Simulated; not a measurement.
# Tc of LaNiC2 (Amm2) from its phonons

Aim: the phonon-mediated transition temperature of LaNiC2 (Amm2) at ambient pressure, over a range of μ*. The cell shown first is a relaxed one, from steps not shown here.

Calculated with an electronic-structure code; DFT PBEsol, scalar-relativistic, plane waves, PAW.

**What experiment says.**

For LaNiC2 (Czochralski-grown high-purity single crystal, broad transition), “Unconventional superconductivity and an ambient-pressure magnetic quantum critical point in single-crystal LaNiC2” (2018, arxiv:1806.03818) gives, by magnetic penetration depth, tunnel diode oscillator: superconducting transition temperature (midpoint of diamagnetic transition) 3 K.

Most raw output is cut from this account.

**1. The cell after earlier relaxation steps**

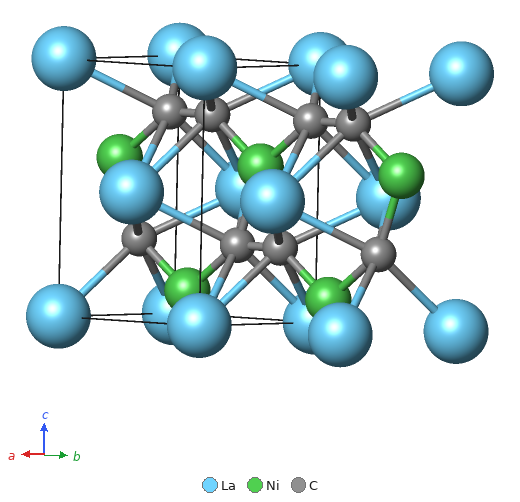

The cell as given, from a free direction (lanthanum blue, nickel green, carbon grey). 1×2×1 cells are drawn. This picture shows the conventional cell, with its axes. Some periodic images of atoms are drawn too.

**2. Electron–phonon run: q 2×3×3, k 8×9×9, scattering 12×12×12**

The run that gives the couplings also evaluates McMillan's and Allen and Dynes's formulas and, where asked, the Eliashberg equations, over a range of μ*.

input.yaml

```yaml
crystal:
  lattice:
    - [3.9499092668, 0.0, 0.0]
    - [0.0, 2.2636105367, 3.0156264844]
    - [0.0, -2.2636105367, 3.0156264844]
  atoms:
    - { symbol: La, position: [0.0, 0.0010607626, 0.0010607626] }
    - { symbol: Ni, position: [0.5, 0.6116286879, 0.6116286879] }
    - { symbol: C, position: [0.5, 0.4519587821, 0.1503507674] }
    - { symbol: C, position: [0.5, 0.1503507674, 0.4519587821] }
kpoints:
  mp_grid: { grid: [8, 9, 9] }
hamiltonian:
  xc: pbesol
scf:
  occupations: { method: methfessel_paxton, width: 0.2 }
output:
  eigenvalues: true
phonons:
  method: dfpt
  qmesh: [2, 3, 3]
  temperatures: { t_max: 1000, t_step: 50 }
  qpath:
    path:
      - [[0.0, 0.0, 0.0], [0.0, 0.5, 0.5]]
      - [[0.0, 0.0, 0.0], [0.5, 0.0, 0.0]]
    npoints: 6
  electrical_resistivity:
    mesh: [12, 12, 12]
    temperatures: [20.0, 50.0, 80.0, 100.0, 150.0, 200.0, 273.0, 300.0, 400.0, 500.0, 600.0, 800.0]
  superconductivity: { mesh: [12, 12, 12] }
```

On the command line:

```console
dft run input.yaml --threads 16 --pin off --max-ram 61440MiB --backend cuda --events-out ev --progress --plain --runs-dir out
```

Elapsed: 52 s, on 1 × NVIDIA GB200 with 16 threads of Arm Neoverse V2, shared host; peak memory 3.3 GiB.

This run has no spin polarisation, although Ni can carry a moment.

Numbers from this step:

```
volume per atom                                                                : 13.48 Å³/atom
metallic on mesh                                                               : yes
gap on the k-mesh                                                              : 0 eV
zero-point energy                                                              : 0.2702 eV/cell
share of imaginary modes in the plain interpolation between solved wavevectors : 0
highest frequency, solved or plainly interpolated                              : 1355 cm⁻¹
Debye temperature (second moment)                                              : 907 K
resistivity at 300 K                                                           : 83.61 μΩ cm, mean of the axes
coupling constant λ                                                            : 0.8378
density of states at the Fermi level                                           : 1.093 states/eV a spin and cell
log mean phonon energy ħω_log                                                  : 25.05 meV
transport coupling constant λ_tr                                               : 0.9139, 0.8154, 0.7753 (xx, yy, zz)
Drude plasma energy                                                            : 3.624, 2.963, 2.871 eV (xx, yy, zz)
resistivity times mean free path                                               : 11.94, 17.79, 20.22 × 10⁻¹⁶ Ω m² (xx, yy, zz)
second-moment phonon energy ħω₂                                                : 40.11 meV
```

Transition temperatures:

```csv
μ*,McMillan Tc (K),Allen–Dynes Tc (K),isotropic Fermi-surface Tc (K),isotropic full bandwidth Tc (K),anisotropic Fermi-surface Tc (K),anisotropic full bandwidth Tc (K),anisotropic narrow window Tc (K)
0.08,16.8,17.9,16.4,16.4,17.1,16.7,16.8
0.1,14.9,15.8,14.1,14,14.8,14.4,14.5
0.12,13.1,13.8,12,11.9,12.7,12.3,12.4
0.13,12.2,12.9,11,10.8,11.7,11.3,11.5
0.14,11.4,11.9,10.1,9.87,10.8,10.4,10.5
0.16,9.74,10.2,8.42,8.08,9.12,8.61,8.84
0.2,6.75,7.01,5.59,5.08,6.25,5.63,5.95
```

**3. Electron–phonon run: q 3×4×4, k 9×12×12, scattering 16×16×16**

The next rung changes the q mesh, which sets the reach of the force constants and couplings; the k mesh of the density and its response; the scattering mesh, which samples the Fermi surface.

input.yaml, the sections that differ from step 2:

```yaml
kpoints:
  mp_grid: { grid: [9, 12, 12] }
phonons:
  method: dfpt
  qmesh: [3, 4, 4]
  temperatures: { t_max: 1000, t_step: 50 }
  qpath:
    path:
      - [[0.0, 0.0, 0.0], [0.0, 0.5, 0.5]]
      - [[0.0, 0.0, 0.0], [0.5, 0.0, 0.0]]
    npoints: 6
  electrical_resistivity:
    mesh: [16, 16, 16]
    temperatures: [20.0, 50.0, 80.0, 100.0, 150.0, 200.0, 273.0, 300.0, 400.0, 500.0, 600.0, 800.0]
  superconductivity: { mesh: [16, 16, 16] }
# crystal, hamiltonian, scf, output: as in step 2
```

It took 2.5 min on 1 × NVIDIA GB200 with 16 threads; peak memory 8 GiB; 15 min of CPU time.

Numbers from this step:

| Item | Value |
| --- | --- |
| zero-point energy | 0.2704 eV/cell |
| highest frequency, solved or plainly interpolated | 1356 cm⁻¹ |
| Debye temperature (second moment) | 908 K |
| resistivity at 300 K | 81.03 μΩ cm, mean of the axes |
| coupling constant λ | 0.8135 |
| density of states at the Fermi level | 1.088 states/eV a spin and cell |
| log mean phonon energy ħω_log | 25.62 meV |
| transport coupling constant λ_tr | 0.8813, 0.7852, 0.755 (xx, yy, zz) |
| Drude plasma energy | 3.615, 2.989, 2.89 eV (xx, yy, zz) |
| resistivity times mean free path | 12.11, 17.52, 19.8 × 10⁻¹⁶ Ω m² (xx, yy, zz) |
| second-moment phonon energy ħω₂ | 40.68 meV |

Transition temperatures:

```csv
μ*,McMillan Tc (K),Allen–Dynes Tc (K),isotropic Fermi-surface Tc (K),isotropic full bandwidth Tc (K),anisotropic Fermi-surface Tc (K),anisotropic full bandwidth Tc (K),anisotropic narrow window Tc (K)
0.08,16.3,17.3,15.8,15.9,16.5,16.2,16.3
0.1,14.4,15.2,13.5,13.6,14.2,13.9,14
0.12,12.6,13.2,11.5,11.4,12.1,11.8,11.9
0.13,11.7,12.3,10.5,10.4,11.2,10.8,11
0.14,10.9,11.3,9.59,9.43,10.3,9.87,10
0.16,9.21,9.59,7.92,7.65,8.59,8.12,8.35
0.2,6.26,6.48,5.17,4.71,5.79,5.19,5.52
```

The Eliashberg function α²F has structure finer than the step of the table below, so its rows give means over 10 meV, whole bins alone (the curve runs from 0.661 to 168 meV). Peaks (meV: height): α²F 16.5: 0.222, 20.5: 0.169, 35.0: 0.572, 39.0: 0.807, 61.4: 0.604, 164.5: 0.341; α²F tr 16.5: 0.244, 21.8: 0.179, 35.0: 0.545, 39.0: 0.808, 61.4: 0.559, 164.5: 0.331.

The Eliashberg function α²F by phonon energy; means over each step:

```csv
phonon energy (meV),α²F,α²F tr
10,0.132,0.135
20,0.111,0.118
30,0.125,0.137
40,0.477,0.434
50,0.0107,0.00858
60,0.276,0.262
70,0.0824,0.0834
80,0,0
90,0,0
100,0,0
110,0,0
120,0,0
130,0,0
140,0,0
150,0,0
160,0.0676,0.0760
```

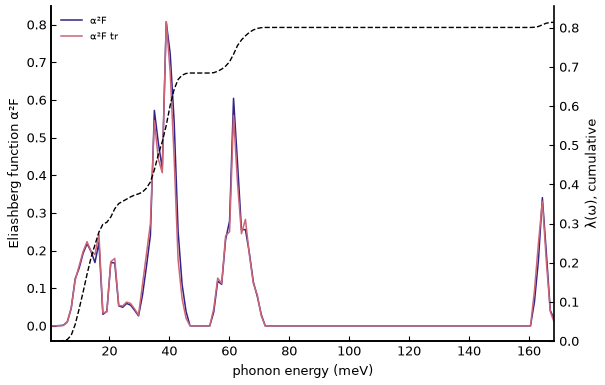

Eliashberg function α²F, plotted against phonon energy. The dashed line is the running λ.

The Eliashberg function α²F has structure finer than the step of the table below, so its rows give means over 10 meV, whole bins alone (the curve runs from 0.661 to 168 meV). Peaks (meV: height): α²F 35.0: 0.572, 39.0: 0.807, 61.4: 0.604, 164.5: 0.341; La 12.6: 0.194, 16.5: 0.202, 21.8: 0.0342; Ni 9.9: 0.0383, 20.5: 0.127, 32.4: 0.0798, 61.4: 0.0438; C 35.0: 0.529, 39.0: 0.791, 61.4: 0.560, 164.5: 0.340.

The Eliashberg function α²F by phonon energy; means over each step:

```csv
phonon energy (meV),α²F,La,Ni,C
10,0.132,0.106,0.0208,0.00494
20,0.111,0.0538,0.0503,0.00661
30,0.125,0.00454,0.0450,0.0755
40,0.477,0.00527,0.00951,0.463
50,0.0107,3.8e-6,4.4e-4,0.0102
60,0.276,4.7e-4,0.0209,0.255
70,0.0824,1.2e-4,0.00232,0.0799
80,0,0,0,0
90,0,0,0,0
100,0,0,0,0
110,0,0,0,0
120,0,0,0,0
130,0,0,0,0
140,0,0,0,0
150,0,0,0,0
160,0.0676,2.2e-5,1.6e-4,0.0674
```

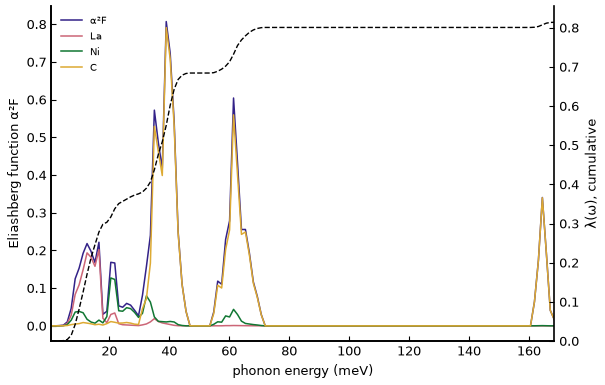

Eliashberg function α²F, plotted against phonon energy. The dashed line is the running λ.

Anisotropic full-bandwidth solution, weighted at the Fermi level. Gaps:

```csv
mu*,T (K),mean gap (meV),5 % (meV),95 % (meV),mean Z
0.1,3.48,2.2,1.69,2.54,1.75
0.1,6.97,2.11,1.61,2.43,1.75
0.1,10.4,1.72,1.32,1.98,1.76
0.1,12.5,1.17,0.897,1.35,1.77
0.13,2.7,1.67,1.24,1.97,1.76
0.13,5.41,1.6,1.18,1.88,1.76
0.13,8.11,1.3,0.96,1.52,1.77
0.13,9.73,0.882,0.653,1.03,1.77
0.16,2.03,1.23,0.869,1.47,1.77
0.16,4.06,1.17,0.83,1.4,1.77
0.16,6.09,0.949,0.672,1.13,1.77
0.16,7.3,0.644,0.456,0.768,1.77
```

Table of dTc/da2F by phonon energy:

```csv
phonon energy (meV),dTc/da2F (K/meV)
10,4.09
20,3.18
30,2.49
40,2.01
50,1.68
60,1.42
70,1.23
80,1.08
90,0.953
100,0.852
110,0.766
120,0.695
130,0.634
140,0.581
150,0.535
160,0.495
```

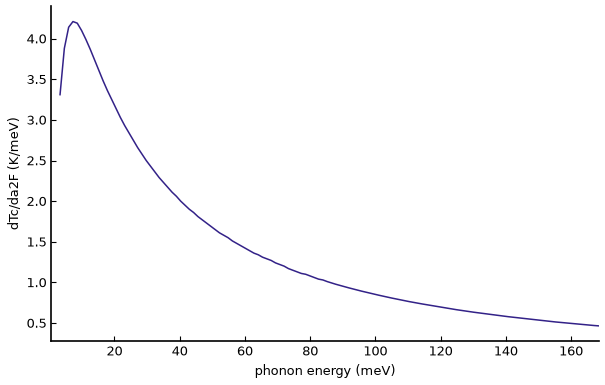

dTc/da2F, plotted against phonon energy.

Share of the Fermi-level states against lambda of a state:

```csv
lambda of a state,share of the Fermi-level states
0.478,0.0017
0.509,0.0074
0.540,0.0133
0.571,0.028
0.601,0.0222
0.632,0.0523
0.663,0.0329
0.694,0.0344
0.724,0.0726
0.755,0.0977
0.786,0.114
0.817,0.0623
0.847,0.0774
0.878,0.0689
0.909,0.103
0.940,0.104
0.970,0.0585
1.000,0.0079
1.030,0.0202
1.060,0.0022
1.090,0.0023
1.120,0.0044
1.150,0.0065
1.190,0.0063
```

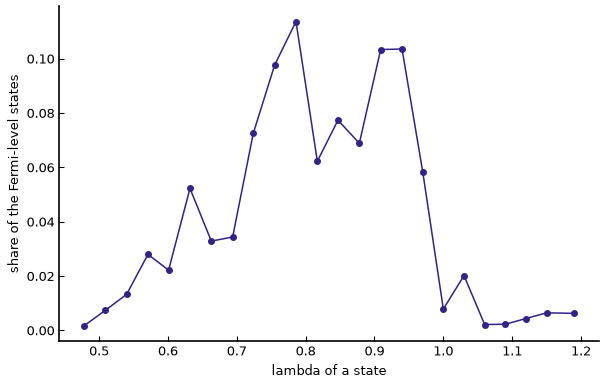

Share of the Fermi-level states against lambda of a state.

**4. What came out**

```json
{"meshes": "q 3×4×4, k 9×12×12, scattering 16×16×16", "coupling constant λ": "0.814", "log mean phonon energy ħω_log": "25.6 meV", "Allen–Dynes Tc at μ* = 0.1": "15.2 K", "Allen–Dynes Tc at μ* = 0.13": "12.3 K", "anisotropic Eliashberg Tc at μ* = 0.1": "13.9 K", "anisotropic Eliashberg Tc at μ* = 0.13": "10.8 K"}
```

What this shows: In the last run (PBEsol, q 3×4×4, k 9×12×12, scattering 16×16×16), with λ = 0.81 and ħω_log = 25.6 meV, Tc at μ* = 0.13 is 12 K by McMillan's formula, 12 K by Allen and Dynes's and 11 K by the anisotropic Eliashberg equations. Raising μ* from 0.10 to 0.16 lowers the Allen–Dynes value from 15 to 9.6 K. The mean gap at a quarter of Tc gives 2Δ/k_B Tc = 3.59, against 3.53 in weak-coupling theory. The gap spreads from 1.2 to 2.0 meV over nine tenths of the Fermi surface. The run's transport test calls it not converged in the mesh; ρ(300 K) moves by 9 % in the component that moves most. λ of these runs moves by 1 to 7 % between their two finest meshes, and Tc by more, so small gaps between the runs or to the measured value rank nothing. The runs are not spin-polarised; where the real material orders magnetically, these values do not describe it. Over the runs, λ takes the values 0.838 and 0.814, in the order shown. μ* is a typed number, phonons are harmonic, and spin fluctuations are left out; at μ* = 0.13 McMillan's formula turns 1 % in λ into about 2.3 % in Tc.

Comparison with the measured values:

| quantity | measured | Allen–Dynes, PBEsol, q 2×3×3, fine 12×12×12 | Eliashberg, PBEsol, q 2×3×3, fine 12×12×12 | Allen–Dynes, PBEsol, q 3×4×4, fine 16×16×16 | Eliashberg, PBEsol, q 3×4×4, fine 16×16×16 |
| --- | --- | --- | --- | --- | --- |
| superconducting transition temperature (μ* = 0.13) (kelvin) | 3 | 12.90 (+330.0 %) | 11.30 (+276.7 %) | 12.30 (+310.0 %) | 10.80 (+260.0 %) |

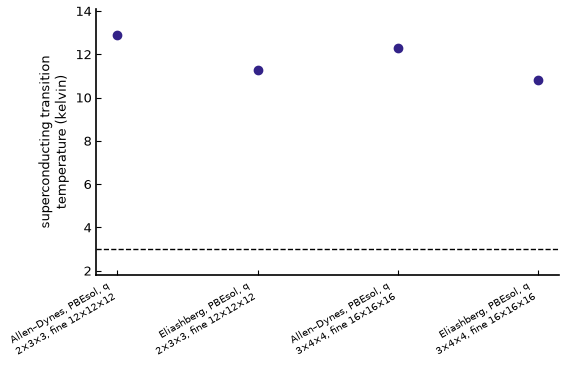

The superconducting transition temperature by level; the dashed line is the measured value.

Measured values from arxiv:1806.03818 (2018).

**Verdict.** For the superconducting transition temperature, of the levels listed nearest comes Eliashberg, PBEsol, q 3×4×4, fine 16×16×16 (+260.0 %) and farthest Allen–Dynes, PBEsol, q 2×3×3, fine 12×12×12 (+330.0 %). The magnetic state of these runs (no moments) need not be that of the sample, so the match is not graded. Limits of convergence are named above.

[Logs are printed without paths, hosts, clocks, repeated set-up lines and the standing remarks that a program may print on its own settings, such as how far it seeks lower states.]

[Hosts, paths, dates, database ids (printed as entryN), source tags and the programs' standing remarks are cut or masked in the printed files.]
